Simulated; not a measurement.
Single-point calculation of Ga₁₅FeP₁₆ (charge −1) (part 1 of 2)

Ga₁₅FeP₁₆ (defect cell, 32 atoms in the cell, total charge −1), computed with DFT, PBE, plane waves, PAW, spin-polarised.

The structure derives from a Materials Project entry.

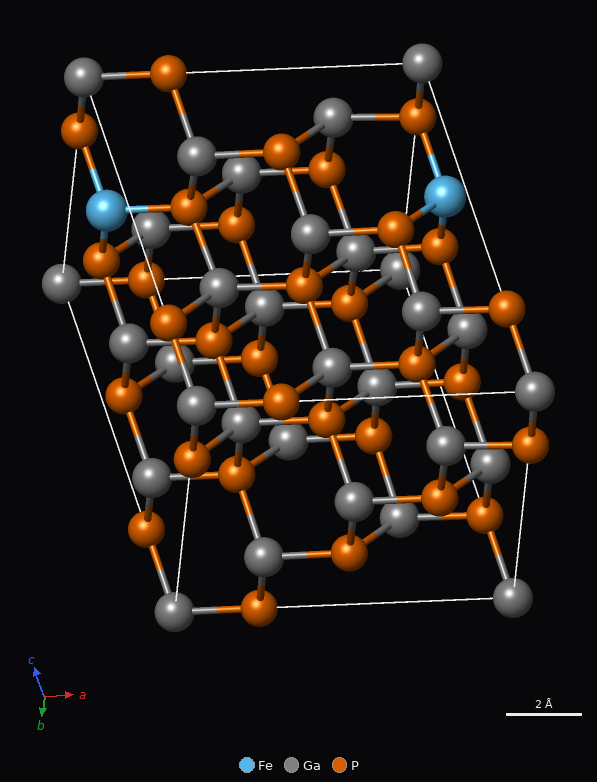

**Figure 1.** The input geometry (ball-and-stick view of the cell of the calculation, seen at an oblique angle). Near neighbours in the crystal (not all of them lie inside the picture): Fe has 4 P at 2.31 Å; Ga has 4 P at 2.38 to 2.40 Å; P has 1 Fe at 2.31 Å and 3 Ga at 2.38 Å; P has 4 Ga at 2.39 to 2.40 Å.

### The input
```yaml
crystal:
  lattice:
    - [-5.5051169764, 5.5051169764, -5.5051169764]
    - [5.5051169764, -5.5051169764, -5.5051169764]
    - [-5.5051169764, -5.5051169764, 5.5051169764]
  atoms:
    - { symbol: Fe, position: [0.0, 0.25, 0.75], spin: 2.0 }
    - { symbol: Ga, position: [0.7536774924, 0.25, 1.0009183284] }
    - { symbol: Ga, position: [0.5, 0.25, 0.25] }
    - { symbol: Ga, position: [0.2509183284, 0.0036774924, 0.75] }
    - { symbol: Ga, position: [0.2509183284, 0.25, 0.5036774924] }
    - { symbol: Ga, position: [1.0, 1.0036774924, 1.0009183284] }
    - { symbol: Ga, position: [0.7490816716, -0.0009183284, 0.252759164] }
    - { symbol: Ga, position: [0.5, 0.75, 0.75] }
    - { symbol: Ga, position: [0.502759164, -0.0009183284, 0.4990816716] }
    - { symbol: Ga, position: [0.2463225076, 0.747240836, 0.9963225076] }
    - { symbol: Ga, position: [0.0, 0.75, 0.25] }
    - { symbol: Ga, position: [0.7536774924, 0.5009183284, 0.75] }
    - { symbol: Ga, position: [0.7490816716, 0.752759164, 0.4990816716] }
    - { symbol: Ga, position: [0.497240836, 0.4963225076, 0.9963225076] }
    - { symbol: Ga, position: [0.2463225076, 0.4963225076, 0.247240836] }
    - { symbol: Ga, position: [0.0, 0.5009183284, 0.5036774924] }
    - { symbol: P, position: [0.0, 0.4926313818, 0.75] }
    - { symbol: P, position: [0.750244388, 0.4996509222, -0.0003490778] }
    - { symbol: P, position: [0.4994065342, 0.499755612, 0.2494065342] }
    - { symbol: P, position: [0.2426313818, 0.25, 0.75] }
    - { symbol: P, position: [0.2496509222, 0.4996509222, 0.500244388] }
    - { symbol: P, position: [0.0, 0.25, -0.0073686182] }
    - { symbol: P, position: [0.7503490778, 0.25, 0.2505934658] }
    - { symbol: P, position: [0.5005934658, 0.0003490778, 0.75] }
    - { symbol: P, position: [0.5005934658, 0.25, 0.5003490778] }
    - { symbol: P, position: [0.2496509222, 0.000244388, -0.0003490778] }
    - { symbol: P, position: [0.0, 0.0003490778, 0.2505934658] }
    - { symbol: P, position: [0.7503490778, 0.7505934658, 0.75] }
    - { symbol: P, position: [0.7573686182, 0.0073686182, 0.5073686182] }
    - { symbol: P, position: [0.4994065342, 0.7494065342, -0.000244388] }
    - { symbol: P, position: [0.249755612, 0.7494065342, 0.2494065342] }
    - { symbol: P, position: [0.0, 0.7505934658, 0.5003490778] }
  host:
    lattice:
      - [0.0, 2.7525584882, 2.7525584882]
      - [2.7525584882, 0.0, 2.7525584882]
      - [2.7525584882, 2.7525584882, 0.0]
    atoms:
      - { symbol: Ga, position: [0.0, 0.0, 0.0] }
      - { symbol: P, position: [0.25, 0.25, 0.25] }
total_charge: -1
basis:
  ecutwfc: 420
  xc_grid: 2
kpoints:
  mp_grid: { grid: [1, 1, 1], shift: [0.5, 0.5, 0.5] }
hamiltonian:
  xc: pbe
scf:
  occupations: { method: gaussian, width: 0.01 }
output:
  forces: true
  eigenvalues: true
magnetization:
  spin_polarized: true
```

Launched with:
```bash
dft run input.yaml --threads 4 --pin off --max-ram 10240MiB --backend cpu --events-out ev --progress --plain --runs-dir out
```

### What the program printed
```
Engine: dft, x86_64-unknown-linux-gnu
Pseudopotentials: kind: paw
Pseudopotential: Fe, paw, valence charge 16, recommended cutoff 420 eV (normal), Fe.paw
Pseudopotential: Ga, paw, valence charge 13, recommended cutoff 420 eV (normal), Ga.paw
Pseudopotential: P, paw, valence charge 5, recommended cutoff 420 eV (normal), P.paw
Functional definition: PBE
  parameter kappa = 0.804
  parameter beta = 0.06672455060314922
  exchange = pbe_x(kappa = kappa, mu = beta*pi^2/3)
  correlation = pbe_c(beta = beta)
Crystal: 32 atoms, lattice volume = 667.359 Å³
Basis set: ecut = 420 eV, 13067 PW (Γ), exchange–correlation on 128×128×128 points (8 copies of the dense FFT grid, shifted against one another)
Bands: 179, of which v1, the nominal top of the filled ones, is band 146 counted from 1 (145 counted from 0)
Symmetry: 24 space group operations
Space group: I-43m (ITA 217), of the structure as read, at distance tolerance 8.7e-5 Å
Magnetic group: BNS 217.78 (UNI 1580), of the structure as read, at distance tolerance 8.7e-5 Å
k-points: 1
Non-local potential: Fe, projectors of the file, l = 0: 3, l = 1: 2, l = 2: 3, l = 3: 1
Non-local potential: Ga, projectors of the file, l = 0: 2, l = 1: 2, l = 2: 3, l = 3: 1
Non-local potential: P, projectors of the file, l = 0: 2, l = 1: 2, l = 2: 2
PAW form: soft (Blöchl's): semilocal exchange-correlation on the pseudo side does not see the compensation charge
PAW one-centre angular grid: Fe, 590 points (default); XC on 64 Gauss nodes
PAW one-centre angular grid: Ga, 590 points (default); XC on 64 Gauss nodes
PAW one-centre angular grid: P, 110 points (default); XC on 64 Gauss nodes
Initial density: superposition of atomic densities (chi_scale 0.1, normalization cell)
Starting moments: Σ|m| = 2 μB on 1 of 32 sites
Initial wavefunctions: pseudopotential atomic-orbital guess
Functional: x = pbe(κ = 0.804, μ = 0.2195149727645171), c = pbe(β = 0.06672455060314922)
SCF iter   1: F=—  HF=-73325.176260 eV  |F-HF|=—  |Δ(HF+E_count)|=         —  Δρ=3.43e-2 (↑2.75e-2 ↓3.43e-2)  dr2=1.94e1  dr2_m=2.48e0  M=4.000 μB ∫|m|=4.032 μB  β_m=0.30  ethr=3.10e-3  ⟨swp⟩=8.0  Hψ=1455  notcnv=0  defer=3
Mixer restart at iter 1: flushing history
preconditioner: auto → Resta (q_TF=auto, 2.377 Å⁻¹)  ε∞=4.7  [insulator: Δε(μ)=0.014 eV  Ē_g=12.595 eV  σ=0.010 eV  W_gap=0.69  n_scr=140 (ndim 8)  ℏωp=24.2 eV  f_vac=0.000  D(μ)=67.66/eV (n_scr^D=934)  ε∞_Penn≈4.7]
spin=Collinear: Resta preconditioning applied to the charge; magnetization (m = ρ↑ − ρ↓) channel mixes plain (no charge-response kernel on spin).
SCF iter   2: F=—  HF=-73321.407039 eV  |F-HF|=—  |Δ(HF+E_count)|=    3.77e0  Δρ=2.19e-2 (↑2.19e-2 ↓2.14e-2)  dr2=8.28e0  dr2_m=1.25e0  M=4.000 μB ∫|m|=4.035 μB  β_m=0.54  ethr=3.10e-3  ⟨swp⟩=3.0  Hψ=708  notcnv=0  defer=54
SCF iter   3: F=—  HF=-73320.398232 eV  |F-HF|=—  |Δ(HF+E_count)|=    1.01e0  Δρ=8.63e-3 (↑8.36e-3 ↓8.63e-3)  dr2=1.41e0  dr2_m=5.05e-3  M=4.000 μB ∫|m|=4.065 μB  β_m=0.50  ethr=2.83e-3  ⟨swp⟩=3.5  Hψ=676  notcnv=0  defer=54
SCF iter   4: F=—  HF=-73320.091090 eV  |F-HF|=—  |Δ(HF+E_count)|=   3.07e-1  Δρ=3.33e-3 (↑3.14e-3 ↓3.33e-3)  dr2=3.13e-1  dr2_m=6.81e-4  M=4.000 μB ∫|m|=4.066 μB  β_m=0.54  ethr=4.82e-4  ⟨swp⟩=2.5  Hψ=724  notcnv=0  defer=54
SCF iter   5: F=—  HF=-73320.131326 eV  |F-HF|=—  |Δ(HF+E_count)|=   4.02e-2  Δρ=1.91e-3 (↑1.91e-3 ↓1.31e-3)  dr2=5.67e-2  dr2_m=2.60e-3  M=4.000 μB ∫|m|=4.076 μB  β_m=0.58  ethr=1.07e-4  ⟨swp⟩=3.0  Hψ=724  notcnv=0  defer=54
SCF iter   6: F=—  HF=-73320.145528 eV  |F-HF|=—  |Δ(HF+E_count)|=   1.42e-2  Δρ=5.95e-4 (↑5.95e-4 ↓3.96e-4)  dr2=7.56e-3  dr2_m=1.90e-4  M=4.000 μB ∫|m|=4.080 μB  β_m=0.79  ethr=1.94e-5  ⟨swp⟩=2.5  Hψ=666  notcnv=0  defer=54
SCF iter   7: F=—  HF=-73320.153268 eV  |F-HF|=—  |Δ(HF+E_count)|=   7.74e-3  Δρ=3.46e-4 (↑2.84e-4 ↓3.46e-4)  dr2=2.51e-3  dr2_m=1.32e-5  M=4.000 μB ∫|m|=4.082 μB  β_m=0.87  ethr=2.59e-6  ⟨swp⟩=2.0  Hψ=504  notcnv=0  defer=54
SCF iter   8: F=—  HF=-73320.153762 eV  |F-HF|=—  |Δ(HF+E_count)|=   4.93e-4  Δρ=1.50e-4 (↑1.31e-4 ↓1.50e-4)  dr2=4.85e-4  dr2_m=1.47e-6  M=4.000 μB ∫|m|=4.081 μB  β_m=0.91  ethr=8.61e-7  ⟨swp⟩=3.0  Hψ=668  notcnv=0  defer=54
SCF iter   9: F=—  HF=-73320.153817 eV  |F-HF|=—  |Δ(HF+E_count)|=   5.50e-5  Δρ=4.88e-5 (↑4.49e-5 ↓4.88e-5)  dr2=6.23e-5  dr2_m=1.39e-7  M=4.000 μB ∫|m|=4.081 μB  β_m=0.90  ethr=1.66e-7  ⟨swp⟩=3.0  Hψ=447  notcnv=0  defer=54
SCF iter  10: F=—  HF=-73320.153816 eV  |F-HF|=—  |Δ(HF+E_count)|=   6.98e-7  Δρ=1.05e-5 (↑1.05e-5 ↓7.76e-6)  dr2=2.36e-6  dr2_m=1.11e-7  M=4.000 μB ∫|m|=4.081 μB  β_m=0.73  ethr=2.13e-8  ⟨swp⟩=3.0  Hψ=677  notcnv=0  defer=54
SCF iter  11: F=—  HF=-73320.153815 eV  |F-HF|=—  |Δ(HF+E_count)|=   1.06e-6  Δρ=5.28e-6 (↑1.96e-6 ↓5.28e-6)  dr2=2.66e-7  dr2_m=5.30e-8  M=4.000 μB ∫|m|=4.081 μB  β_m=0.69  ethr=8.08e-10  ⟨swp⟩=2.0  Hψ=650  notcnv=0  defer=54
SCF iter  12: F=—  HF=-73320.153815 eV  |F-HF|=—  |Δ(HF+E_count)|=   1.28e-7  Δρ=3.04e-6 (↑1.11e-6 ↓3.04e-6)  dr2=9.72e-8  dr2_m=9.80e-9  M=4.000 μB ∫|m|=4.081 μB  β_m=0.65  ethr=9.12e-11  ⟨swp⟩=3.0  Hψ=647  notcnv=0  defer=54
SCF iter  13: F=-73320.153815 eV  HF=-73320.153815 eV  |F-HF|=2.94e-9  |Δ(HF+E_count)|=   2.11e-8  Δρ=8.20e-7 (↑8.20e-7 ↓7.19e-7)  dr2=8.51e-9  dr2_m=7.00e-10  M=4.000 μB ∫|m|=4.081 μB  ethr=3.33e-11  ⟨swp⟩=15.0  Hψ=2440  notcnv=0
SCF 1 converged in 13 iterations: F = -73320.153815 eV  dr2 = 8.51e-9
  greatest PAW one-centre occupation: 1.003 electrons in one spin orbital (limit 2), on the Fe atom at site 0 (counted from 0), in its partial waves of l = 1
Symmetry: 8 space group operations
Initial density: read from a saved state, or passed on in memory by an earlier SCF of this step, an earlier step, the calling program or the single point that the run made first
Starting moments: Σ|m| = 2 μB on 1 of 32 sites; this step starts from the density that it was given
Initial wavefunctions: those read from a saved state, or passed on in memory by an earlier step or the calling program
iter 1 solved again at ethr=2.90e-12 eV; its pass at ethr=3.42e-7 eV (dr2=8.47e-9 eV) is discarded
SCF iter   1: F=—  HF=-73320.153815 eV  |F-HF|=—  |Δ(HF+E_count)|=         —  Δρ=8.17e-7 (↑8.17e-7 ↓7.20e-7)  dr2=8.47e-9  dr2_m=6.92e-10  M=4.000 μB ∫|m|=4.081 μB  ethr=2.90e-12  ⟨swp⟩=1.0  Hψ=1362  notcnv=0
preconditioner: auto → Resta (q_TF=auto, 2.377 Å⁻¹)  ε∞=4.2  [insulator: Δε(μ)=0.826 eV  Ē_g=13.451 eV  σ=0.010 eV  W_gap=0.50  n_scr=140 (ndim 8)  ℏωp=24.2 eV  f_vac=0.013  D(μ)=112.84/eV (n_scr^D=1864)  ε∞_Penn≈4.2]
spin=Collinear: Resta preconditioning applied to the charge; magnetization (m = ρ↑ − ρ↓) channel mixes plain (no charge-response kernel on spin).
SCF iter   2: F=—  HF=-73320.194861 eV  |F-HF|=—  |Δ(HF+E_count)|=   4.10e-2  Δρ=9.97e-4 (↑9.97e-4 ↓3.33e-4)  dr2=4.91e-3  dr2_m=9.98e-4  M=4.000 μB ∫|m|=4.098 μB  ethr=3.42e-7  ⟨swp⟩=1.5  Hψ=1997  notcnv=0
SCF iter   3: F=—  HF=-73320.193167 eV  |F-HF|=—  |Δ(HF+E_count)|=   1.69e-3  Δρ=6.23e-5 (↑3.23e-5 ↓6.23e-5)  dr2=5.37e-5  dr2_m=8.71e-6  M=4.000 μB ∫|m|=4.097 μB  ethr=3.42e-7  ⟨swp⟩=1.5  Hψ=1040  notcnv=0
SCF iter   4: F=—  HF=-73320.193166 eV  |F-HF|=—  |Δ(HF+E_count)|=   1.38e-6  Δρ=9.53e-6 (↑9.53e-6 ↓6.88e-6)  dr2=1.85e-6  dr2_m=4.72e-8  M=4.000 μB ∫|m|=4.097 μB  ethr=2.62e-8  ⟨swp⟩=1.5  Hψ=1036  notcnv=0
SCF iter   5: F=—  HF=-73320.193166 eV  |F-HF|=—  |Δ(HF+E_count)|=   2.55e-7  Δρ=1.97e-6 (↑1.97e-6 ↓1.89e-6)  dr2=1.19e-7  dr2_m=1.25e-9  M=4.000 μB ∫|m|=4.097 μB  ethr=7.79e-10  ⟨swp⟩=2.0  Hψ=1045  notcnv=0
SCF iter   6: F=-73320.193166 eV  HF=-73320.193166 eV  |F-HF|=3.07e-8  |Δ(HF+E_count)|=   1.79e-8  Δρ=1.22e-6 (↑1.22e-6 ↓1.11e-6)  dr2=2.89e-8  dr2_m=1.71e-10  M=4.000 μB ∫|m|=4.097 μB  ethr=3.42e-11  ⟨swp⟩=2.0  Hψ=1079  notcnv=0
SCF iter   7: F=-73320.193166 eV  HF=-73320.193166 eV  |F-HF|=3.02e-8  |Δ(HF+E_count)|=  2.91e-11  Δρ=1.21e-6 (↑1.21e-6 ↓1.10e-6)  dr2=2.84e-8  dr2_m=1.66e-10  M=4.000 μB ∫|m|=4.097 μB  ethr=9.88e-12  ⟨swp⟩=1.5  Hψ=1132  notcnv=0
SCF 2 converged in 7 iterations: F = -73320.193166 eV  dr2 = 2.84e-8
iter 1 solved again at ethr=9.61e-12 eV; its pass at ethr=3.10e-3 eV (dr2=2.81e-8 eV) is discarded
```

Time and hardware: the run behind this (32 atoms in its input) needed 89 s (wall time) on 4 threads of Intel Xeon Platinum 8259CL (Skylake/Cascade Lake), with a peak memory of 1.6 GiB. The machine was shared, so the time is rough. The program was a development build.
